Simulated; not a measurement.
# Charge state 0 of B_i (4-fold void) in MgB2C2 (Pnnm)

How does the lattice of MgB2C2 (Pnnm) respond to B_i (4-fold void) at charge 0, and which states lie at the filling edge? The model is a cell of 80 host atoms with 1 B put in.

Method: plane-wave PAW DFT, LDA; relaxation and single points of a defect supercell.

### 1. Set-up

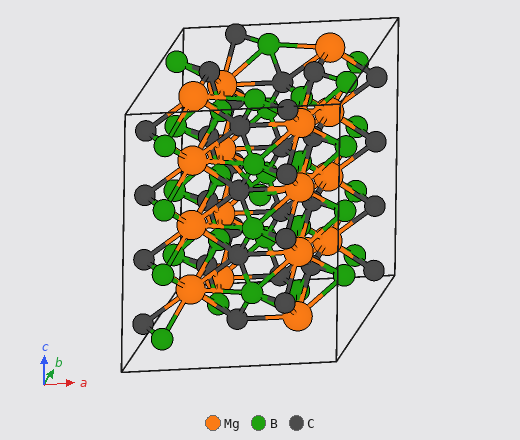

The starting structure, seen slightly off an axis (magnesium orange, boron green, carbon dark grey).

The cell holds 81 atoms: 16 Mg, 33 B and 32 C. Cell: a = 8.421 Å, b = 8.421 Å, c = 10.981 Å, α = 90.0°, β = 90.0°, γ = 66.0°. It derives from MgB2C2 (space group Pnnm). Nearest the centre at fractional (0.250, 0.750, 0.647): B81 at 0.00 Å, B69 at 2.04 Å, B71 at 2.04 Å, C54 at 2.04 Å, C56 at 2.04 Å, B49 at 2.35 Å, B51 at 2.35 Å, C77 at 2.48 Å.

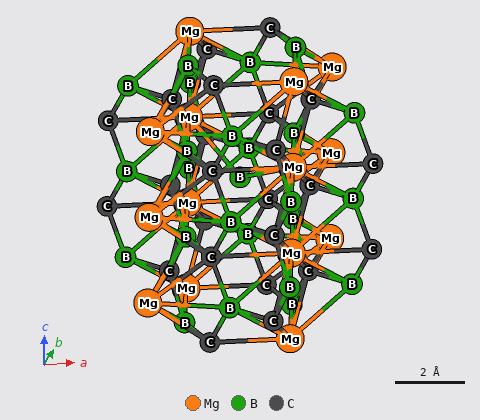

The atoms within 5 Å of the centre.

As a file:

```xyz
81
Lattice="4.5840 7.0641 0.0000 -4.5840 7.0641 0.0000 0.0000 0.0000 10.9814" Properties=species:S:1:pos:R:3 pbc="T T T"
Mg   -2.2920    3.5321    1.3727
Mg    2.2920    3.5321    1.3727
Mg    0.0000    0.0000    0.0000
Mg    0.0000    7.0641    0.0000
B    -0.5270    5.1508    1.3727
B    -0.5270   12.2149    1.3727
B     0.5270    1.9133    1.3727
B     0.5270    8.9775    1.3727
B    -1.7649    8.6829    0.0000
B     2.8190    8.6829    0.0000
B    -2.8190    5.4454    0.0000
B     1.7649    5.4454    0.0000
C    -0.9923    1.5575    1.3727
C    -0.9923    8.6217    1.3727
C     0.9923    5.5066    1.3727
C     0.9923   12.5707    1.3727
C    -1.2996    5.0896    0.0000
C     3.2843    5.0896    0.0000
C    -3.2843    9.0387    0.0000
C     1.2996    9.0387    0.0000
Mg   -2.2920    3.5321    4.1180
Mg    2.2920    3.5321    4.1180
Mg    0.0000    0.0000    2.7454
Mg    0.0000    7.0641    2.7454
B    -0.5270    5.1508    4.1180
B    -0.5270   12.2149    4.1180
B     0.5270    1.9133    4.1180
B     0.5270    8.9775    4.1180
B    -1.7649    8.6829    2.7454
B     2.8190    8.6829    2.7454
B    -2.8190    5.4454    2.7454
B     1.7649    5.4454    2.7454
C    -0.9923    1.5575    4.1180
C    -0.9923    8.6217    4.1180
C     0.9923    5.5066    4.1180
C     0.9923   12.5707    4.1180
C    -1.2996    5.0896    2.7454
C     3.2843    5.0896    2.7454
C    -3.2843    9.0387    2.7454
C     1.2996    9.0387    2.7454
Mg   -2.2920    3.5321    6.8634
Mg    2.2920    3.5321    6.8634
Mg    0.0000    0.0000    5.4907
Mg    0.0000    7.0641    5.4907
B    -0.5270    5.1508    6.8634
B    -0.5270   12.2149    6.8634
B     0.5270    1.9133    6.8634
B     0.5270    8.9775    6.8634
B    -1.7649    8.6829    5.4907
B     2.8190    8.6829    5.4907
B    -2.8190    5.4454    5.4907
B     1.7649    5.4454    5.4907
C    -0.9923    1.5575    6.8634
C    -0.9923    8.6217    6.8634
C     0.9923    5.5066    6.8634
C     0.9923   12.5707    6.8634
C    -1.2996    5.0896    5.4907
C     3.2843    5.0896    5.4907
C    -3.2843    9.0387    5.4907
C     1.2996    9.0387    5.4907
Mg   -2.2920    3.5321    9.6087
Mg    2.2920    3.5321    9.6087
Mg    0.0000    0.0000    8.2361
Mg    0.0000    7.0641    8.2361
B    -0.5270    5.1508    9.6087
B    -0.5270   12.2149    9.6087
B     0.5270    1.9133    9.6087
B     0.5270    8.9775    9.6087
B    -1.7649    8.6829    8.2361
B     2.8190    8.6829    8.2361
B    -2.8190    5.4454    8.2361
B     1.7649    5.4454    8.2361
C    -0.9923    1.5575    9.6087
C    -0.9923    8.6217    9.6087
C     0.9923    5.5066    9.6087
C     0.9923   12.5707    9.6087
C    -1.2996    5.0896    8.2361
C     3.2843    5.0896    8.2361
C    -3.2843    9.0387    8.2361
C     1.2996    9.0387    8.2361
B    -2.2920    7.0641    7.1078
```

The host's dielectric constants go in as inputs: (10.44, 6.47, 9.40) for the electrons alone, (15.65, 10.18, 13.20) with the ions, computed on the host (DFPT, LDA).

The cell's shortest repeat is 8.4 Å.

Spin is on, and the cell's moment is fixed at 1 μB.

### 2. Geometry, LDA

Each atom starts 0.08 Å or so off its site in a random direction: a symmetric start keeps its symmetry, and would miss off-centre moves and Jahn–Teller distortions. Forces are taken at one point at (¼, ¼, ¼). The electron count is odd, so at least one spin is unpaired; this run locks the moment at 1 μB.

q0_M1.relax/input.yaml

```yaml
crystal:
  lattice:
    - [4.58395364, 7.06414118, 0.0]
    - [-4.58395364, 7.06414118, 0.0]
    - [0.0, 0.0, 2.74535537]
  atoms:
    - { symbol: Mg, position: [0.0, 0.5, 0.5] }
    - { symbol: Mg, position: [0.5, 0.0, 0.5] }
    - { symbol: Mg, position: [0.0, 0.0, 0.0] }
    - { symbol: Mg, position: [0.5, 0.5, 0.0] }
    - { symbol: B, position: [0.30708737, 0.42206067, 0.5] }
    - { symbol: B, position: [0.80708737, 0.92206067, 0.5] }
    - { symbol: B, position: [0.19291263, 0.07793933, 0.5] }
    - { symbol: B, position: [0.69291263, 0.57793933, 0.5] }
    - { symbol: B, position: [0.42206067, 0.80708737, 0.0] }
    - { symbol: B, position: [0.92206067, 0.30708737, 0.0] }
    - { symbol: B, position: [0.07793933, 0.69291263, 0.0] }
    - { symbol: B, position: [0.57793933, 0.19291263, 0.0] }
    - { symbol: C, position: [0.00200226, 0.21848368, 0.5] }
    - { symbol: C, position: [0.50200226, 0.71848368, 0.5] }
    - { symbol: C, position: [0.49799774, 0.28151632, 0.5] }
    - { symbol: C, position: [0.99799774, 0.78151632, 0.5] }
    - { symbol: C, position: [0.21848368, 0.50200226, 0.0] }
    - { symbol: C, position: [0.71848368, 0.00200226, 0.0] }
    - { symbol: C, position: [0.28151632, 0.99799774, 0.0] }
    - { symbol: C, position: [0.78151632, 0.49799774, 0.0] }
  supercell: [1, 1, 4]
  defects: [{ interstitial: { symbol: B, position: [0.25, 0.75, 0.647256] } }]
basis:
  ecutwfc: 420
  xc_grid: 2
hamiltonian:
  xc: lda
kpoints:
  mp_grid: { grid: [1, 1, 1], shift: [0.25, 0.25, 0.25] }
magnetization:
  spin_polarized: true
  initial_magnetization: 1
  spin_locking: { lock_magnetization: hard }
scf:
  occupations: { method: fixed }
  max_iter: 80
output:
  forces: true
  charged_corrections: { epsilon: [10.44, 6.47, 9.4], static_epsilon: [15.65, 10.18, 13.2] }
relax:
  f_tol: 0.02
  max_steps: 80
  random_displacement: { amplitude: 0.08, seed: 6105 }
checkpoint:
  write: "../q0_M1.relax.run"
  compress: false
  write_wavefunctions: true
  write_every: 100000
```

Launch:

```console
> dft run input.yaml --threads 4 --pin off --max-ram 6594MiB --backend cpu --events-out ev --progress --plain --runs-dir out
```

Numbers of over 12 decimals in the logs are rounded to 6 here.

Log:

```text
[... repeated set-up lines and file paths are left out, and long positions are rounded to six places ...]
Engine: dft, aarch64-unknown-linux-gnu
Pseudopotentials: kind: paw
Pseudopotential: Mg, paw, valence charge 10, recommended cutoff 420 eV (normal), Mg.paw
Pseudopotential: B, paw, valence charge 3, recommended cutoff 420 eV (normal), B.paw
Pseudopotential: C, paw, valence charge 4, recommended cutoff 420 eV (normal), C.paw
Functional definition: SPW92
  exchange = slater_x
  correlation = pw_c
Crystal: 81 atoms, lattice volume = 711.194 Å³
Basis set: ecut = 420 eV, 13849 PW (Γ), exchange–correlation on 120×120×150 points (8 copies of the dense FFT grid, shifted against one another)
Bands: 275, of which v1, the nominal top of the filled ones, is band 194 counted from 1 (193 counted from 0)
Symmetry: 1 space group operations
k-points: 1
Non-local potential: Mg, projectors of the file, l = 0: 3, l = 1: 2, l = 2: 1
Non-local potential: B, projectors of the file, l = 0: 2, l = 1: 2, l = 2: 1
Non-local potential: C, projectors of the file, l = 0: 2, l = 1: 2, l = 2: 1
PAW form: soft (Blöchl's): semilocal exchange-correlation on the pseudo side does not see the compensation charge
PAW frozen core: Mg, regenerated for the run's functional, and the local potential with it (the file was generated under x = pbe(κ = 0.804, μ = 0.219515), c = pbe(β = 0.066725))
PAW frozen core: B, regenerated for the run's functional, and the local potential with it (the file was generated under x = pbe(κ = 0.804, μ = 0.219515), c = pbe(β = 0.066725))
PAW frozen core: C, regenerated for the run's functional, and the local potential with it (the file was generated under x = pbe(κ = 0.804, μ = 0.219515), c = pbe(β = 0.066725))
PAW one-centre angular grid: Mg, 110 points (default); XC on 64 Gauss nodes
PAW one-centre angular grid: B, 110 points (default); XC on 64 Gauss nodes
PAW one-centre angular grid: C, 110 points (default); XC on 64 Gauss nodes
Initial density: superposition of atomic densities (chi_scale 0.1, normalization cell, long waves kept (reshape's long-wave potential 0.02 eV rms))
Starting moments: Σ|m| = 1 μB on 81 of 81 sites
Initial wavefunctions: pseudopotential atomic-orbital guess
Functional: x = slater, c = lda
SCF iter   1: F=—  HF=-43189.472361 eV  |F-HF|=—  |Δ(HF+E_count)|=         —  Δρ=5.94e-2 (↑5.83e-2 ↓5.94e-2)  dr2=1.22e2  dr2_m=3.21e-2  M=1.000 μB ∫|m|=1.002 μB  β_m=0.30  ethr=3.10e-3  ⟨swp⟩=5.0  Hψ=1684  notcnv=0  defer=150
preconditioner: auto → Resta (q_TF=auto, 2.465 Å⁻¹)  ε∞=3.8  [insulator: Δε(μ)=0.450 eV  Ē_g=13.342 eV  n_scr=190 (ndim 8)  ℏωp=22.4 eV  f_vac=0.000  ε∞_Penn≈3.8]
spin=Collinear: Resta preconditioning applied to the charge; magnetization (m = ρ↑ − ρ↓) channel mixes plain (no charge-response kernel on spin).
SCF iter   2: F=—  HF=-43164.648062 eV  |F-HF|=—  |Δ(HF+E_count)|=    2.48e1  Δρ=3.78e-2 (↑3.71e-2 ↓3.78e-2)  dr2=4.90e1  dr2_m=1.82e-2  M=1.000 μB ∫|m|=1.006 μB  β_m=0.54  ethr=3.10e-3  ⟨swp⟩=2.0  Hψ=840  notcnv=0  defer=150
SCF iter   3: F=—  HF=-43146.690851 eV  |F-HF|=—  |Δ(HF+E_count)|=    1.80e1  Δρ=7.01e-3 (↑6.91e-3 ↓7.01e-3)  dr2=1.73e0  dr2_m=1.41e-3  M=1.000 μB ∫|m|=1.037 μB  β_m=0.63  ethr=3.10e-3  ⟨swp⟩=3.0  Hψ=848  notcnv=0  defer=157
SCF iter   4: F=—  HF=-43146.080777 eV  |F-HF|=—  |Δ(HF+E_count)|=   6.10e-1  Δρ=1.96e-3 (↑1.93e-3 ↓1.96e-3)  dr2=1.81e-1  dr2_m=2.37e-4  M=1.000 μB ∫|m|=1.053 μB  β_m=0.74  ethr=4.46e-4  ⟨swp⟩=2.0  Hψ=717  notcnv=0  defer=158
SCF iter   5: F=—  HF=-43146.050635 eV  |F-HF|=—  |Δ(HF+E_count)|=   3.01e-2  Δρ=9.24e-4 (↑8.11e-4 ↓9.24e-4)  dr2=5.39e-2  dr2_m=1.93e-4  M=1.000 μB ∫|m|=1.054 μB  β_m=0.73  ethr=4.68e-5  ⟨swp⟩=3.0  Hψ=607  notcnv=0  defer=159
SCF iter   6: F=—  HF=-43146.043523 eV  |F-HF|=—  |Δ(HF+E_count)|=   7.11e-3  Δρ=2.56e-4 (↑2.56e-4 ↓2.52e-4)  dr2=2.63e-3  dr2_m=3.12e-6  M=1.000 μB ∫|m|=1.056 μB  β_m=0.78  ethr=1.39e-5  ⟨swp⟩=3.0  Hψ=565  notcnv=0  defer=159
SCF iter   7: F=—  HF=-43146.043386 eV  |F-HF|=—  |Δ(HF+E_count)|=   1.37e-4  Δρ=9.21e-5 (↑9.21e-5 ↓9.18e-5)  dr2=3.15e-4  dr2_m=4.02e-7  M=1.000 μB ∫|m|=1.056 μB  β_m=0.81  ethr=6.81e-7  ⟨swp⟩=2.0  Hψ=757  notcnv=0  defer=159
SCF iter   8: F=—  HF=-43146.043386 eV  |F-HF|=—  |Δ(HF+E_count)|=   8.66e-8  Δρ=2.22e-5 (↑2.22e-5 ↓2.16e-5)  dr2=2.79e-5  dr2_m=3.45e-8  M=1.000 μB ∫|m|=1.056 μB  β_m=0.79  ethr=8.13e-8  ⟨swp⟩=2.0  Hψ=621  notcnv=0  defer=159
SCF iter   9: F=-43146.043381 eV  HF=-43146.043383 eV  |F-HF|=2.22e-6  |Δ(HF+E_count)|=   2.57e-6  Δρ=7.94e-6 (↑7.62e-6 ↓7.94e-6)  dr2=3.42e-6  dr2_m=1.42e-8  M=1.000 μB ∫|m|=1.056 μB  ethr=2.58e-9  ⟨swp⟩=3.5  Hψ=1295  notcnv=0
SCF 1 converged in 9 iterations: F = -43146.043381 eV  dr2 = 3.42e-6
  greatest PAW one-centre occupation: 1.000 electrons in one spin orbital (limit 2), on the Mg atom at site 2 (counted from 0), in its partial waves of l = 1
relax step   1: F+E_penalty+E_count = -43146.04338115 eV  Δ(F+E_penalty+E_count) = +0.000e0 eV  max|allowed force component| = 4.852e0 eV/Å  Δτ_max = 0.0000 Å  (9 SCF iters, dr2 threshold 1.00e-5 eV, accepted)
[... the SCF cycles and remarks between the steps are left out from here to the last step ...]
relax step   2: F+E_penalty+E_count = -43150.73204857 eV  Δ(F+E_penalty+E_count) = -4.689e0 eV  max|allowed force component| = 2.569e0 eV/Å  Δτ_max = 0.1115 Å  (6 SCF iters, dr2 threshold 1.00e-4 eV, accepted)
relax step   3: F+E_penalty+E_count = -43152.21715460 eV  Δ(F+E_penalty+E_count) = -1.485e0 eV  max|allowed force component| = 1.161e0 eV/Å  Δτ_max = 0.0911 Å  (6 SCF iters, dr2 threshold 1.00e-4 eV, accepted)
relax step   4: F+E_penalty+E_count = -43152.58805838 eV  Δ(F+E_penalty+E_count) = -3.709e-1 eV  max|allowed force component| = 5.366e-1 eV/Å  Δτ_max = 0.2000 Å  (6 SCF iters, dr2 threshold 1.00e-4 eV, accepted)
relax step   5: F+E_penalty+E_count = -43152.64838729 eV  Δ(F+E_penalty+E_count) = -6.033e-2 eV  max|allowed force component| = 3.140e-1 eV/Å  Δτ_max = 0.0555 Å  (5 SCF iters, dr2 threshold 5.89e-5 eV, accepted)
relax step   6: F+E_penalty+E_count = -43152.65420966 eV  Δ(F+E_penalty+E_count) = -5.822e-3 eV  max|allowed force component| = 2.929e-1 eV/Å  Δτ_max = 0.0596 Å  (6 SCF iters, dr2 threshold 2.10e-5 eV, accepted)
relax step   7: F+E_penalty+E_count = -43152.68855246 eV  Δ(F+E_penalty+E_count) = -3.434e-2 eV  max|allowed force component| = 2.475e-1 eV/Å  Δτ_max = 0.0395 Å  (6 SCF iters, dr2 threshold 2.94e-5 eV, accepted)
relax step   8: F+E_penalty+E_count = -43152.73411428 eV  Δ(F+E_penalty+E_count) = -4.556e-2 eV  max|allowed force component| = 4.997e-1 eV/Å  Δτ_max = 0.1286 Å  (6 SCF iters, dr2 threshold 4.37e-5 eV, accepted)
relax step   9: F+E_penalty+E_count = -43152.78248399 eV  Δ(F+E_penalty+E_count) = -4.837e-2 eV  max|allowed force component| = 4.097e-1 eV/Å  Δτ_max = 0.0815 Å  (5 SCF iters, dr2 threshold 1.00e-4 eV, accepted)
relax step  10: F+E_penalty+E_count = -43152.90056857 eV  Δ(F+E_penalty+E_count) = -1.181e-1 eV  max|allowed force component| = 3.738e-1 eV/Å  Δτ_max = 0.1945 Å  (6 SCF iters, dr2 threshold 1.00e-4 eV, accepted)
relax step  11: F+E_penalty+E_count = -43153.04093008 eV  Δ(F+E_penalty+E_count) = -1.404e-1 eV  max|allowed force component| = 8.290e-1 eV/Å  Δτ_max = 0.1951 Å  (5 SCF iters, dr2 threshold 9.39e-5 eV, accepted)
relax step  12: F+E_penalty+E_count = -43153.32076744 eV  Δ(F+E_penalty+E_count) = -2.798e-1 eV  max|allowed force component| = 6.882e-1 eV/Å  Δτ_max = 0.1976 Å  (6 SCF iters, dr2 threshold 1.00e-4 eV, accepted)
relax step  13: F+E_penalty+E_count = -43153.24018282 eV  Δ(F+E_penalty+E_count) = +8.058e-2 eV  max|allowed force component| = 2.387e0 eV/Å  Δτ_max = 0.1911 Å  (6 SCF iters, dr2 threshold 1.00e-4 eV, rejected (line search))
relax step  14: F+E_penalty+E_count = -43153.39497395 eV  Δ(F+E_penalty+E_count) = -7.421e-2 eV  max|allowed force component| = 1.350e0 eV/Å  Δτ_max = 0.0956 Å  (8 SCF iters, accepted)
relax step  15: F+E_penalty+E_count = -43153.44170531 eV  Δ(F+E_penalty+E_count) = -4.673e-2 eV  max|allowed force component| = 2.495e-1 eV/Å  Δτ_max = 0.1000 Å  (5 SCF iters, dr2 threshold 1.00e-4 eV, accepted)
relax step  16: F+E_penalty+E_count = -43153.38777729 eV  Δ(F+E_penalty+E_count) = +5.393e-2 eV  max|allowed force component| = 3.007e-1 eV/Å  Δτ_max = 0.0796 Å  (6 SCF iters, dr2 threshold 3.89e-6 eV, rejected (line search))
relax step  17: F+E_penalty+E_count = -43153.46348558 eV  Δ(F+E_penalty+E_count) = -2.178e-2 eV  max|allowed force component| = 5.794e-2 eV/Å  Δτ_max = 0.0388 Å  (7 SCF iters, accepted)
relax step  18: F+E_penalty+E_count = -43153.46400881 eV  Δ(F+E_penalty+E_count) = -5.232e-4 eV  max|allowed force component| = 8.608e-2 eV/Å  Δτ_max = 0.0283 Å  (7 SCF iters, accepted)
relax step  19: F+E_penalty+E_count = -43153.46554030 eV  Δ(F+E_penalty+E_count) = -1.531e-3 eV  max|allowed force component| = 2.275e-2 eV/Å  Δτ_max = 0.0087 Å  (5 SCF iters, dr2 threshold 4.63e-7 eV, accepted)
SCF iter   1: F=—  HF=-43153.465728 eV  |F-HF|=—  |Δ(HF+E_count)|=         —  Δρ=8.44e-5 (↑8.44e-5 ↓8.44e-5)  dr2=1.80e-4  dr2_m=7.65e-7  M=1.000 μB ∫|m|=1.062 μB  β_m=0.30  ethr=4.01e-7  ⟨swp⟩=4.0  Hψ=947  notcnv=0  defer=159
SCF iter   2: F=—  HF=-43153.465693 eV  |F-HF|=—  |Δ(HF+E_count)|=   3.50e-5  Δρ=5.82e-5 (↑5.81e-5 ↓5.82e-5)  dr2=7.77e-5  dr2_m=3.83e-7  M=1.000 μB ∫|m|=1.062 μB  β_m=0.60  ethr=4.65e-8  ⟨swp⟩=1.0  Hψ=566  notcnv=0  defer=148
SCF iter   3: F=—  HF=-43153.465667 eV  |F-HF|=—  |Δ(HF+E_count)|=   2.65e-5  Δρ=7.42e-6 (↑7.42e-6 ↓7.35e-6)  dr2=1.21e-6  dr2_m=9.97e-9  M=1.000 μB ∫|m|=1.062 μB  β_m=0.63  ethr=2.01e-8  ⟨swp⟩=2.0  Hψ=738  notcnv=0  defer=148
SCF iter   4: F=—  HF=-43153.465667 eV  |F-HF|=—  |Δ(HF+E_count)|=   2.39e-7  Δρ=2.32e-6 (↑2.31e-6 ↓2.32e-6)  dr2=1.18e-7  dr2_m=8.50e-10  M=1.000 μB ∫|m|=1.062 μB  β_m=0.76  ethr=2.58e-11  ⟨swp⟩=4.0  Hψ=1676  notcnv=0
SCF iter   5: F=-43153.465667 eV  HF=-43153.465667 eV  |F-HF|=9.16e-9  |Δ(HF+E_count)|=   1.10e-8  Δρ=5.67e-7 (↑5.67e-7 ↓4.94e-7)  dr2=1.40e-8  dr2_m=1.16e-10  M=1.000 μB ∫|m|=1.062 μB  ethr=2.58e-11  ⟨swp⟩=3.0  Hψ=1294  notcnv=0
SCF 20 converged in 5 iterations: F = -43153.465667 eV  dr2 = 1.40e-8
relax step  20: F+E_penalty+E_count = -43153.46566672 eV  Δ(F+E_penalty+E_count) = -1.264e-4 eV  max|allowed force component| = 9.604e-3 eV/Å  Δτ_max = 0.0024 Å  (5 SCF iters, accepted)
NSCF: frozen V_eff on 1 k-points
the band table was solved once a step of the walk had ended and its energy, with any forces and stress, was formed, with the checks that follow a solve (2633 applications of the Hamiltonian). They found nothing against the state; [...]
SCF converged after 5 iterations
Magnetization: 1.0000 μB (194.0000 up, 193.0000 down)
Absolute magnetization: 1.0628 μB (∫|ρ↑−ρ↓|, with the PAW one-centre terms)
Spin contamination: 0.0014 ħ² per cell (⟨S²⟩ above its minimum at these occupations)
Per-site moments (μB) at R_I (Å): [(0.000940355, 0.937850), (0.00139644, 0.929848), (0.00263903, 0.940752), [... 78 left out ...]
Free energy (F): -43153.465667 eV
Harris-Foulkes:  -43153.465667 eV  (|F-HF|=9.16e-9)
Internal energy: -43153.465667 eV  (E = F + TS)
E sigma→0 (E₀):  -43153.465667 eV
Fermi energy:    9.159004 (↑ 9.159004, ↓ 8.520815) eV
--- Per-component energies (eV) ---
  E_band       = -4754.543649
  E_kinetic    = 5823.267599
  E_local      = -29766.807671  (includes V_loc(G=0)·N_el)
  E_nonlocal   = 2838.831434
  E_hartree    = 10471.887734
  E_xc         = -3087.708460
  E_vxc        = -3812.065207  (∫ρ·V_xc dr)
  E_paw        = -9662.928001  (= ΣΔE_a)
  E_vpaw       = -781.544564  (= ΣTr[D̂ρ^β])
  E_aug_tail   = 0.000241  (compensation charges beyond the density's cutoff)
  E_ewald      = -19775.939385
  E_core_change = 5.930841  (= ΣΔE_core)
  E_smearing   = -0.000000  (= −TS)
  E_closure    = 0.000000  (closes the sum)
  Σ components = -43153.465667   (vs F -43153.465667, Δ=0.00e0)
--- Forces (eV/Å), atoms counted from 1 ---
  atom   1  Mg     0.00027888     0.00033310     0.00057459
  atom   2  Mg     0.00066438    -0.00018204    -0.00170526
  [... 46 atoms left out ...]
  atom  49  B      0.00079667     0.00075277    -0.00196183
  [... 1 atom left out ...]
  atom  51  B     -0.00122213    -0.00088900    -0.00365523
  [... 2 atoms left out ...]
  atom  54  C      0.00017872     0.00142369    -0.00102947
  [... 1 atom left out ...]
  atom  56  C     -0.00960403     0.00122471    -0.00387713
  [... 7 atoms left out ...]
  atom  64  Mg    -0.00412706     0.00156243    -0.00074510
  [... 4 atoms left out ...]
  atom  69  B     -0.00271212    -0.00211825     0.00057089
  [... 1 atom left out ...]
  atom  71  B      0.00941894    -0.00523564     0.00327365
  [... 5 atoms left out ...]
  atom  77  C     -0.00385831    -0.00006481     0.00223036
  [... 1 atom left out ...]
  atom  79  C      0.00297644     0.00520424    -0.00388938
  [... 1 atom left out ...]
  atom  81  B     -0.00338682     0.00066925    -0.00081684
  max |Σ_I F_I| component: 2.90e-5 eV/Å
--- Band table (eV) ---
  k-point 0 ↑: bands = ["-66.3702", "-66.2646", "-66.2389", "-66.1929", [... 267 left out ...] "17.6748", "17.7477", "17.7801", "17.8517"]
  k-point 0 ↓: bands = ["-66.3699", "-66.2609", "-66.2386", "-66.1924", [... 267 left out ...] "17.6925", "17.7641", "17.8011", "17.8690"]
--- Relaxed structure (20 steps of the walk, 18 accepted, 0 SCFs on fresh bases) ---
  F+E_penalty+E_count = -43153.46566672 eV   max|allowed force component| = 9.604e-3 eV/Å
  atoms:
    - { symbol: Mg, position: [0.000956, 0.501703, 0.125040] }
    - { symbol: Mg, position: [0.499258, -0.006772, 0.124303] }
    [... 46 atoms left out ...]
    - { symbol: B, position: [0.420352, 0.805199, 0.495495] }
    [... 1 atom left out ...]
    - { symbol: B, position: [0.095527, 0.699636, 0.499919] }
    [... 2 atoms left out ...]
    - { symbol: C, position: [0.502451, 0.716249, 0.619537] }
    [... 1 atom left out ...]
    - { symbol: C, position: [1.028914, 0.804146, 0.628267] }
    [... 7 atoms left out ...]
    - { symbol: Mg, position: [0.505054, 0.490228, 0.750390] }
    [... 4 atoms left out ...]
    - { symbol: B, position: [0.405990, 0.789884, 0.745059] }
    [... 1 atom left out ...]
    - { symbol: B, position: [0.102601, 0.696322, 0.760572] }
    [... 5 atoms left out ...]
    - { symbol: C, position: [0.223381, 0.492546, 0.751683] }
    [... 1 atom left out ...]
    - { symbol: C, position: [0.255957, 0.985501, 0.744791] }
    [... 1 atom left out ...]
    - { symbol: B, position: [0.188579, 0.834225, 0.706596] }
```

Run time: 5.3 min. Hardware: 4 threads of Arm Neoverse V1, shared host; peak memory 2.2 GiB; 21 min of CPU time.

(Continued in part 2 of 2.)

[Logs are printed without paths, hosts, clocks, repeated set-up lines and the standing remarks that a program may print on its own settings, such as how far it seeks lower states.]

[Hosts, paths, dates, database ids (printed as entryN), source tags and the programs' standing remarks are cut or masked in the printed files.]

[A defect's name tells the site on which it was built; relaxed atoms can leave that site.]

[For some hosts the program warned that the k-mesh of the response run may be too coarse for force constants and the static dielectric constant; such warnings are not shown here.]
